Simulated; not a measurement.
## Molecular dynamics, with input and output: C$_{2}$H$_{7}$GeNO (part 1 of 2)

C$_{2}$H$_{7}$GeNO, computed with RKS revPBE-d3bjatm/def2-SVP.

The geometry comes from this level: PBE0-D4/def2-TZVP. Figures and captions count atoms from 1; the log counts them from 0 in places.

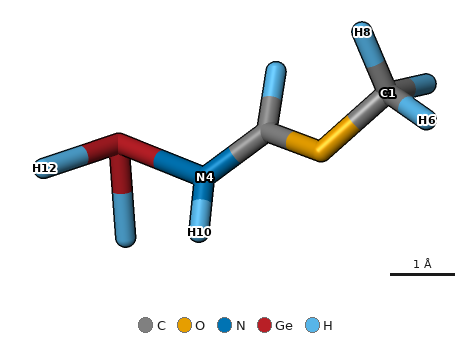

Fig. 1: The starting structure (stick view, seen at a tilt; atoms are numbered from 1 in the order of the input). Sticks mark near contacts. Bond lengths as drawn: C–H 1.09 Å, C–N 1.26 Å, C–O 1.32 to 1.43 Å, Ge–H 1.59 Å, Ge–N 2.10 Å and H–N 1.02 Å.

## The input
```yaml
crystal:
  periodic: [false, false, false]
  atoms:
    - {symbol: C, position_ang: [-1.423434, 0.801811, 1.744143]}
    - {symbol: O, position_ang: [-0.432603, 1.008285, 0.737509]}
    - {symbol: C, position_ang: [-0.063006, -0.059477, 0.057538]}
    - {symbol: N, position_ang: [0.806589, -0.028702, -0.859828]}
    - {symbol: Ge, position_ang: [1.372545, -1.743933, -1.922041]}
    - {symbol: H, position_ang: [-1.610258, 1.776388, 2.187726]}
    - {symbol: H, position_ang: [-2.345296, 0.417110, 1.302995]}
    - {symbol: H, position_ang: [-1.055917, 0.115080, 2.509465]}
    - {symbol: H, position_ang: [-0.535056, -1.012710, 0.302847]}
    - {symbol: H, position_ang: [1.212232, 0.883158, -1.046675]}
    - {symbol: H, position_ang: [1.256147, -0.895240, -3.267356]}
    - {symbol: H, position_ang: [2.894958, -1.316969, -1.712324]}
basis:
  gaussian: {orbitals: def2-SVP}
hamiltonian: {xc: {name: revPBE}, dispersion: d3bjatm}
md: {timestep: 2 fs, n_steps: 50, ensemble: nve, temperature: 1000, initial_velocities: maxwell_boltzmann, seed: 889}
```

Run on 4 threads of Arm Neoverse V1, 23 GiB of memory available, shared host.

Launched with:
```bash
dft run in.yaml --threads 4 --pin off --events-out ev --progress --plain --max-ram 10444MiB
```

## Output
```
Functional definition: revPBE
  name "revPBE"
  cite "Zhang & Yang, Phys. Rev. Lett. 80, 890 (1998) doi:10.1103/PhysRevLett.80.890"
  cite "Perdew, Burke & Ernzerhof, Phys. Rev. Lett. 77, 3865 (1996) doi:10.1103/PhysRevLett.77.3865"
  parameter kappa = 1.245
  parameter beta = 0.06672455060314922
  exchange = pbe_x(kappa = kappa, mu = beta*pi^2/3)
  correlation = pbe_c(beta = beta)
1388 factors; their error is unknown
mean field evaluation 1: about -62217.6654 eV, gradient 5.7e1 eV
mean field evaluation 2: about -62202.0981 eV, gradient 9.6e1 eV
mean field evaluation 4: about -62224.6656 eV, gradient 8.0e0 eV
mean field evaluation 8: about -62224.8111 eV, gradient 2.1e-1 eV
mean field evaluation 16: about -62224.7317 eV, gradient 6.0e-4 eV
mean field -62224.73171969 eV, -2286.7167132607 hartree, gradient 3.2e-5 eV, S^2 0.000000; 0 other end points of the search recorded, 0 dependent functions left out
the calculation of the forces begins
reference -62224.73177228 eV, -2286.7167151933 hartree; 33, 33 occupied and 90, 90 virtual orbitals, 1388 factors
md step     0: t =     0.00 fs  T =  1000.0 K  F+E_penalty+E_count = -62225.30119418 eV  E_kin = 1.292600 eV  conserved = -62224.00859419 eV  (29 SCF iters)
these checks for a lower state are left out or cut short: starts, cluster_reference, orbital_swaps, neighbouring_geometries, increment
1388 factors; their error is unknown
mean field -62224.03444495 eV, -2286.6910888866 hartree, gradient 2.7e-5 eV, S^2 0.000000; 0 other end points of the search recorded, 0 dependent functions left out
the calculation of the forces begins
reference -62224.03449635 eV, -2286.6910907756 hartree; 33, 33 occupied and 90, 90 virtual orbitals, 1388 factors
md step     1: t =     2.00 fs  T =   711.9 K  F+E_penalty+E_count = -62224.60800517 eV  E_kin = 0.920231 eV  conserved = -62223.68777416 eV  (30 SCF iters, 5 dispersion substeps)
[... from here on the SCF iterations and repeated set-up lines of each step are left out, up to the last step ...]
md step     2: t =     4.00 fs  T =   674.0 K  F+E_penalty+E_count = -62224.60107642 eV  E_kin = 0.871234 eV  conserved = -62223.72984251 eV  (31 SCF iters, 5 dispersion substeps)
md step     3: t =     6.00 fs  T =   475.3 K  F+E_penalty+E_count = -62224.30632188 eV  E_kin = 0.614406 eV  conserved = -62223.69191618 eV  (31 SCF iters, 5 dispersion substeps)
md step     4: t =     8.00 fs  T =   537.4 K  F+E_penalty+E_count = -62224.43247971 eV  E_kin = 0.694643 eV  conserved = -62223.73783707 eV  (31 SCF iters, 5 dispersion substeps)
md step     5: t =    10.00 fs  T =   519.8 K  F+E_penalty+E_count = -62224.49413700 eV  E_kin = 0.671836 eV  conserved = -62223.82230094 eV  (31 SCF iters, 5 dispersion substeps)
md step     6: t =    12.00 fs  T =   643.9 K  F+E_penalty+E_count = -62224.69251729 eV  E_kin = 0.832283 eV  conserved = -62223.86023473 eV  (31 SCF iters, 5 dispersion substeps)
md step     7: t =    14.00 fs  T =   518.3 K  F+E_penalty+E_count = -62224.40969869 eV  E_kin = 0.669989 eV  conserved = -62223.73970981 eV  (30 SCF iters, 5 dispersion substeps)
md step     8: t =    16.00 fs  T =   388.3 K  F+E_penalty+E_count = -62224.19899509 eV  E_kin = 0.501915 eV  conserved = -62223.69708036 eV  (32 SCF iters, 5 dispersion substeps)
md step     9: t =    18.00 fs  T =   704.7 K  F+E_penalty+E_count = -62224.75659718 eV  E_kin = 0.910903 eV  conserved = -62223.84569431 eV  (30 SCF iters, 5 dispersion substeps)
md step    10: t =    20.00 fs  T =   481.0 K  F+E_penalty+E_count = -62224.17304099 eV  E_kin = 0.621784 eV  conserved = -62223.55125651 eV  (30 SCF iters, 5 dispersion substeps)
md step    11: t =    22.00 fs  T =   837.5 K  F+E_penalty+E_count = -62224.99202339 eV  E_kin = 1.082578 eV  conserved = -62223.90944589 eV  (30 SCF iters, 5 dispersion substeps)
md step    12: t =    24.00 fs  T =   562.2 K  F+E_penalty+E_count = -62224.50221701 eV  E_kin = 0.726651 eV  conserved = -62223.77556597 eV  (31 SCF iters, 5 dispersion substeps)
md step    13: t =    26.00 fs  T =   512.6 K  F+E_penalty+E_count = -62224.43361512 eV  E_kin = 0.662562 eV  conserved = -62223.77105266 eV  (31 SCF iters, 5 dispersion substeps)
md step    14: t =    28.00 fs  T =   612.9 K  F+E_penalty+E_count = -62224.70513369 eV  E_kin = 0.792251 eV  conserved = -62223.91288264 eV  (32 SCF iters, 5 dispersion substeps)
md step    15: t =    30.00 fs  T =   388.1 K  F+E_penalty+E_count = -62224.23617095 eV  E_kin = 0.501631 eV  conserved = -62223.73453990 eV  (31 SCF iters, 5 dispersion substeps)
md step    16: t =    32.00 fs  T =   553.1 K  F+E_penalty+E_count = -62224.48516828 eV  E_kin = 0.714899 eV  conserved = -62223.77026956 eV  (32 SCF iters, 5 dispersion substeps)
md step    17: t =    34.00 fs  T =   475.1 K  F+E_penalty+E_count = -62224.33258412 eV  E_kin = 0.614080 eV  conserved = -62223.71850443 eV  (31 SCF iters, 5 dispersion substeps)
md step    18: t =    36.00 fs  T =   530.2 K  F+E_penalty+E_count = -62224.39642505 eV  E_kin = 0.685319 eV  conserved = -62223.71110617 eV  (48 SCF iters, 5 dispersion substeps)
md step    19: t =    38.00 fs  T =   548.4 K  F+E_penalty+E_count = -62224.49679969 eV  E_kin = 0.708926 eV  conserved = -62223.78787405 eV  (31 SCF iters, 5 dispersion substeps)
md step    20: t =    40.00 fs  T =   637.2 K  F+E_penalty+E_count = -62224.77163332 eV  E_kin = 0.823652 eV  conserved = -62223.94798182 eV  (32 SCF iters, 5 dispersion substeps)
md step    21: t =    42.00 fs  T =   457.2 K  F+E_penalty+E_count = -62224.28197140 eV  E_kin = 0.591037 eV  conserved = -62223.69093486 eV  (32 SCF iters, 5 dispersion substeps)
md step    22: t =    44.00 fs  T =   535.6 K  F+E_penalty+E_count = -62224.46544849 eV  E_kin = 0.692293 eV  conserved = -62223.77315506 eV  (32 SCF iters, 5 dispersion substeps)
md step    23: t =    46.00 fs  T =   595.7 K  F+E_penalty+E_count = -62224.55660247 eV  E_kin = 0.769952 eV  conserved = -62223.78665059 eV  (31 SCF iters, 5 dispersion substeps)
md step    24: t =    48.00 fs  T =   426.7 K  F+E_penalty+E_count = -62224.15587815 eV  E_kin = 0.551589 eV  conserved = -62223.60428879 eV  (31 SCF iters, 5 dispersion substeps)
md step    25: t =    50.00 fs  T =   838.6 K  F+E_penalty+E_count = -62224.99220797 eV  E_kin = 1.084012 eV  conserved = -62223.90819556 eV  (31 SCF iters, 5 dispersion substeps)
md step    26: t =    52.00 fs  T =   460.4 K  F+E_penalty+E_count = -62224.30644043 eV  E_kin = 0.595107 eV  conserved = -62223.71133324 eV  (31 SCF iters, 5 dispersion substeps)
md step    27: t =    54.00 fs  T =   570.7 K  F+E_penalty+E_count = -62224.58527834 eV  E_kin = 0.737716 eV  conserved = -62223.84756229 eV  (31 SCF iters, 5 dispersion substeps)
md step    28: t =    56.00 fs  T =   558.0 K  F+E_penalty+E_count = -62224.62897512 eV  E_kin = 0.721228 eV  conserved = -62223.90774742 eV  (31 SCF iters, 5 dispersion substeps)
md step    29: t =    58.00 fs  T =   356.0 K  F+E_penalty+E_count = -62224.21177717 eV  E_kin = 0.460116 eV  conserved = -62223.75166087 eV  (31 SCF iters, 5 dispersion substeps)
md step    30: t =    60.00 fs  T =   613.1 K  F+E_penalty+E_count = -62224.55153318 eV  E_kin = 0.792443 eV  conserved = -62223.75909030 eV  (30 SCF iters, 5 dispersion substeps)
md step    31: t =    62.00 fs  T =   425.7 K  F+E_penalty+E_count = -62224.29949751 eV  E_kin = 0.550274 eV  conserved = -62223.74922346 eV  (31 SCF iters, 5 dispersion substeps)
md step    32: t =    64.00 fs  T =   494.7 K  F+E_penalty+E_count = -62224.35011964 eV  E_kin = 0.639509 eV  conserved = -62223.71061082 eV  (31 SCF iters, 5 dispersion substeps)
md step    33: t =    66.00 fs  T =   499.9 K  F+E_penalty+E_count = -62224.38970628 eV  E_kin = 0.646196 eV  conserved = -62223.74351041 eV  (32 SCF iters, 5 dispersion substeps)
md step    34: t =    68.00 fs  T =   461.2 K  F+E_penalty+E_count = -62224.48419860 eV  E_kin = 0.596151 eV  conserved = -62223.88804721 eV  (30 SCF iters, 5 dispersion substeps)
md step    35: t =    70.00 fs  T =   456.2 K  F+E_penalty+E_count = -62224.40248276 eV  E_kin = 0.589633 eV  conserved = -62223.81285022 eV  (31 SCF iters, 5 dispersion substeps)
md step    36: t =    72.00 fs  T =   628.1 K  F+E_penalty+E_count = -62224.70451411 eV  E_kin = 0.811919 eV  conserved = -62223.89259538 eV  (31 SCF iters, 5 dispersion substeps)
md step    37: t =    74.00 fs  T =   552.0 K  F+E_penalty+E_count = -62224.55650790 eV  E_kin = 0.713567 eV  conserved = -62223.84294131 eV  (32 SCF iters, 5 dispersion substeps)
md step    38: t =    76.00 fs  T =   568.2 K  F+E_penalty+E_count = -62224.48298861 eV  E_kin = 0.734480 eV  conserved = -62223.74850869 eV  (32 SCF iters, 5 dispersion substeps)
md step    39: t =    78.00 fs  T =   626.1 K  F+E_penalty+E_count = -62224.53734787 eV  E_kin = 0.809344 eV  conserved = -62223.72800414 eV  (32 SCF iters, 5 dispersion substeps)
md step    40: t =    80.00 fs  T =   338.2 K  F+E_penalty+E_count = -62224.07622576 eV  E_kin = 0.437147 eV  conserved = -62223.63907858 eV  (33 SCF iters, 5 dispersion substeps)
md step    41: t =    82.00 fs  T =   674.6 K  F+E_penalty+E_count = -62224.62511844 eV  E_kin = 0.871926 eV  conserved = -62223.75319215 eV  (32 SCF iters, 5 dispersion substeps)
md step    42: t =    84.00 fs  T =   487.1 K  F+E_penalty+E_count = -62224.41163075 eV  E_kin = 0.629607 eV  conserved = -62223.78202376 eV  (31 SCF iters, 5 dispersion substeps)
md step    43: t =    86.00 fs  T =   455.2 K  F+E_penalty+E_count = -62224.41058573 eV  E_kin = 0.588409 eV  conserved = -62223.82217646 eV  (31 SCF iters, 5 dispersion substeps)
md step    44: t =    88.00 fs  T =   530.2 K  F+E_penalty+E_count = -62224.43831043 eV  E_kin = 0.685276 eV  conserved = -62223.75303440 eV  (30 SCF iters, 5 dispersion substeps)
md step    45: t =    90.00 fs  T =   240.2 K  F+E_penalty+E_count = -62223.96921049 eV  E_kin = 0.310525 eV  conserved = -62223.65868536 eV  (32 SCF iters, 5 dispersion substeps)
md step    46: t =    92.00 fs  T =   583.0 K  F+E_penalty+E_count = -62224.50772992 eV  E_kin = 0.753609 eV  conserved = -62223.75412130 eV  (31 SCF iters, 5 dispersion substeps)
md step    47: t =    94.00 fs  T =   530.7 K  F+E_penalty+E_count = -62224.48259086 eV  E_kin = 0.685985 eV  conserved = -62223.79660572 eV  (31 SCF iters, 5 dispersion substeps)
md step    48: t =    96.00 fs  T =   495.5 K  F+E_penalty+E_count = -62224.51349004 eV  E_kin = 0.640495 eV  conserved = -62223.87299517 eV  (31 SCF iters, 5 dispersion substeps)
md step    49: t =    98.00 fs  T =   506.7 K  F+E_penalty+E_count = -62224.51267402 eV  E_kin = 0.654914 eV  conserved = -62223.85775971 eV  (33 SCF iters, 5 dispersion substeps)
these checks for a lower state are left out or cut short: starts, cluster_reference, orbital_swaps, neighbouring_geometries, increment
1388 factors; their error is unknown
mean field evaluation 416: about -62223.5978 eV, gradient 2.1e-4 eV
mean field -62223.59775731 eV, -2286.6750409117 hartree, gradient 2.5e-5 eV, S^2 0.000000; 0 other end points of the search recorded, 0 dependent functions left out
the calculation of the forces begins
reference -62223.59781026 eV, -2286.6750428577 hartree; 33, 33 occupied and 90, 90 virtual orbitals, 1388 factors
1388 factors; their error is unknown
mean field -62223.59775731 eV, -2286.6750409117 hartree, gradient 2.7e-5 eV, S^2 0.000000; 1 other end points of the search recorded, 0 dependent functions left out
the calculation of the forces begins
reference -62223.59781026 eV, -2286.6750428577 hartree; 33, 33 occupied and 90, 90 virtual orbitals, 1388 factors
md step    50: t =   100.00 fs  T =   296.5 K  F+E_penalty+E_count = -62224.15750215 eV  E_kin = 0.383213 eV  conserved = -62223.77428953 eV  (33 SCF iters, 5 dispersion substeps)
```

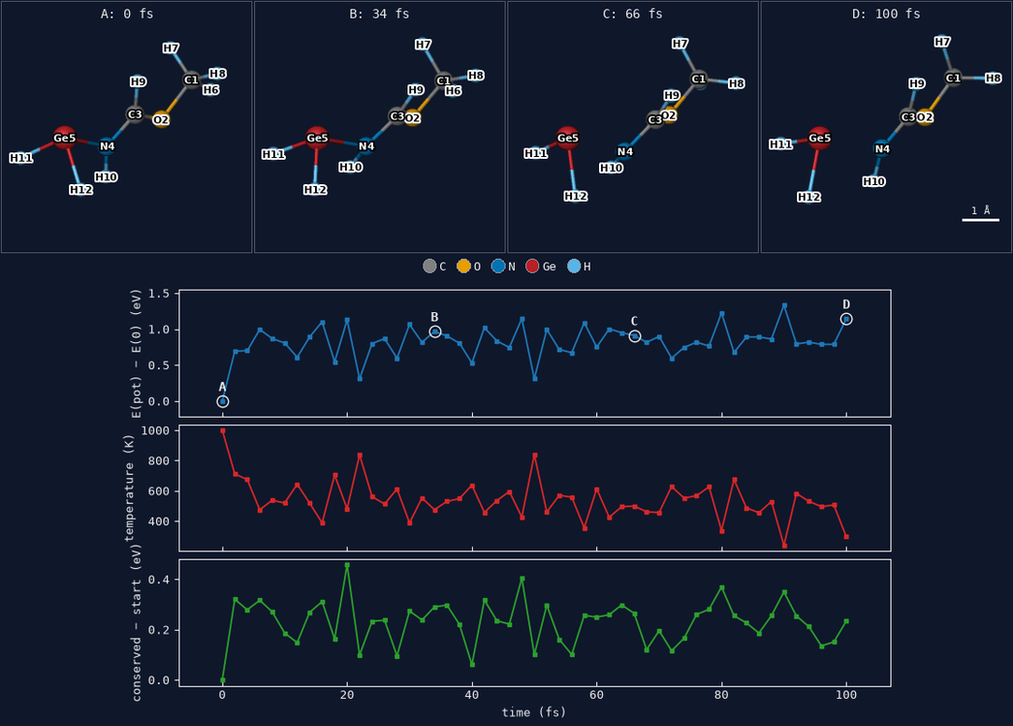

Fig. 2: Frames of the molecular dynamics (ball-and-stick, seen at a tilt) above the curves, on which the letters mark them. The trajectory kept here has 51 frames over 100 fs. The temperature starts at 1000 K, ranges from 240 to 1000 K and averages 509 K over the second half. The potential energy ends 1.144 eV above its first value. The conserved quantity stays within 0.46 eV. After an unweighted best fit of the last frame on the first, the root-mean-square displacement is 0.49 Å, and H12 has moved furthest (0.87 Å).

```
Total energy: -62224.15755510 eV, -2286.6956131011 hartree
Atom 0 at    -1.605275     0.952312     1.751858 Å, force    -2.703840    -1.097343     2.086161 eV/Å
Atom 1 at    -0.606057     1.202103     0.818801 Å, force     1.623637    -2.318248    -0.617294 eV/Å
Atom 2 at     0.010179     0.020013     0.398710 Å, force    -1.403262    -0.016083     0.715407 eV/Å
Atom 3 at     0.942780    -0.026867    -0.443417 Å, force     2.761718     2.509868    -2.577747 eV/Å
Atom 4 at     1.415396    -1.833332    -2.077471 Å, force     0.185148     1.060554    -0.537548 eV/Å
Atom 5 at    -2.247821     1.906367     1.680870 Å, force     0.234342    -1.427739     0.473983 eV/Å
Atom 6 at    -2.213372    -0.099904     1.589388 Å, force     0.857975     2.411805    -0.338611 eV/Å
Atom 7 at    -1.278755     0.735844     2.856581 Å, force     0.153328     0.898411    -1.382405 eV/Å
Atom 8 at    -0.408228    -1.003153     0.770511 Å, force     0.277929     1.560052    -0.276532 eV/Å
Atom 9 at     1.368688     0.978574    -0.823560 Å, force    -1.545153    -2.845729     1.278729 eV/Å
Atom 10 at     0.770477    -0.751271    -3.225499 Å, force     0.034583    -0.503137     0.622904 eV/Å
Atom 11 at     2.893519    -1.200367    -2.606172 Å, force    -0.476405    -0.232411     0.552955 eV/Å
Dipole moment:    -0.586956     0.467439     0.911991 e Å
```

## Trajectory as extended XYZ (Å, eV, eV/Å), 17 of the 51 frames kept, from step=0 to step=50
```
12
Properties=species:S:1:pos:R:3:forces:R:3 step=0 time_fs=0.0 energy=-62225.30119 temperature=1000.0
C    -1.4234    0.8018    1.7441    0.0878   0.0763  -0.0760
O    -0.4326    1.0083    0.7375    0.0596   0.6882   0.1204
C    -0.0630   -0.0595    0.0575   -0.5197  -0.0978   0.5240
N     0.8066   -0.0287   -0.8598    0.7554  -0.3177  -0.8912
Ge    1.3725   -1.7439   -1.9220   -0.1632  -0.5458   0.0241
H    -1.6103    1.7764    2.1877   -0.1384   0.5234   0.2792
H    -2.3453    0.4171    1.3030   -0.5239  -0.2091  -0.1903
H    -1.0559    0.1151    2.5095    0.1531  -0.3685   0.4429
H    -0.5351   -1.0127    0.3028   -0.2588  -0.5694   0.1249
H     1.2122    0.8832   -1.0467    0.2692   0.5438  -0.1383
H     1.2561   -0.8952   -3.2674    0.0061   0.1727  -0.2364
H     2.8950   -1.3170   -1.7123    0.2728   0.1039   0.0167
```

The run behind this (12 atoms in its input) needed 72 s (wall time) on 4 threads of Arm Neoverse V1. The machine was shared with other jobs. The program was a development build.
